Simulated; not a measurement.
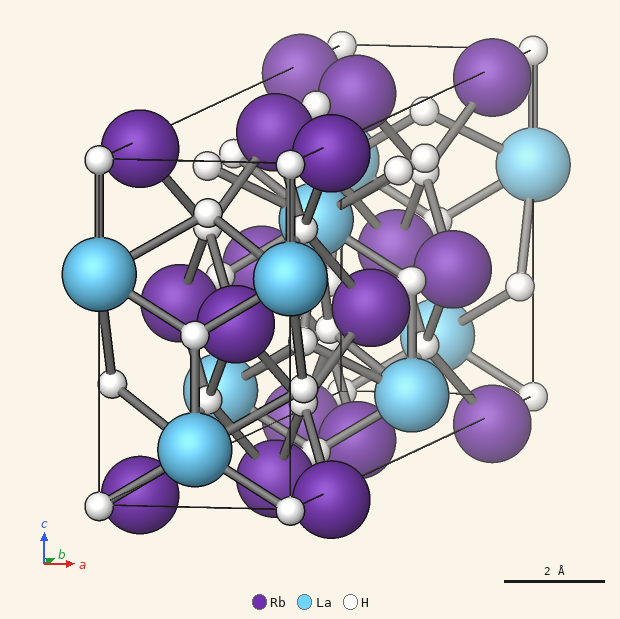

Structure drawing (ball-and-stick), viewed slightly off an axis. The lines enclose the conventional unit cell; boundary atoms appear with their images. Cell: a = 3.94 Å, b = 22.24 Å, c = 7.00 Å, α = 90.00°, β = 90.00°, γ = 90.00°.

Starting structure: a structure type filled with these elements by a generator (whether the compound takes this form wasn't checked). Earlier steps of the study, as a rule a relaxation of our own, may have changed the cell and positions, so they can lie some per cent off the listed ones. An electronic-structure calculation with the program was run on it.

Describe the crystal.

Answer. The material is Rb$_{2}$LaH$_{5}$. The structure has Fmm2 (No. 42) symmetry and a face-centred orthorhombic lattice. In the cell are 8 Rb, 4 La, 20 H, which makes 4 formula units. Counting contacts within bonding distance, the coordination numbers are Rb 4, La 9 and H 3 to 4 (mean 3.4).

Setup: unnamed code, DFT PBE, scalar-relativistic, plane waves, PAW; an energy cutoff of 420 eV, k-points about 0.15 Å⁻¹ apart, Gaussian smearing of 0.1 eV, no spin polarisation.

What is the electronic character?

Answer. A metal: bands cross the Fermi level.

How charged are the atoms, by the Bader scheme?

Answer. Rb +0.69 e; La +1.58 e; H -0.70 to -0.46 e.

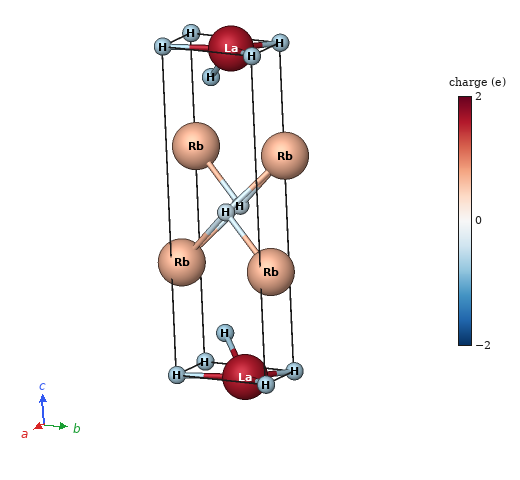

The atoms coloured by those charges. The run's cell of 8 atoms is drawn in a reduced setting, so axes and origin can differ from the first picture.

Does this geometry sit at a stationary point of the energy?

Answer. Yes. All forces vanish to within 0.01 eV/Å. The pressure is 0.0 GPa, close to zero.

The PBE single point behind this (8 atoms in its input) took 7.6 min of wall time on one thread of Intel Xeon at 2.7 GHz, with a peak memory of 1.9 GiB. The command was `dft run input.yaml --threads 1 --pin off --max-ram 2560MiB --backend cpu --events-out ev --progress --plain --runs-dir out`. The host was shared with other jobs. The program was a development build.
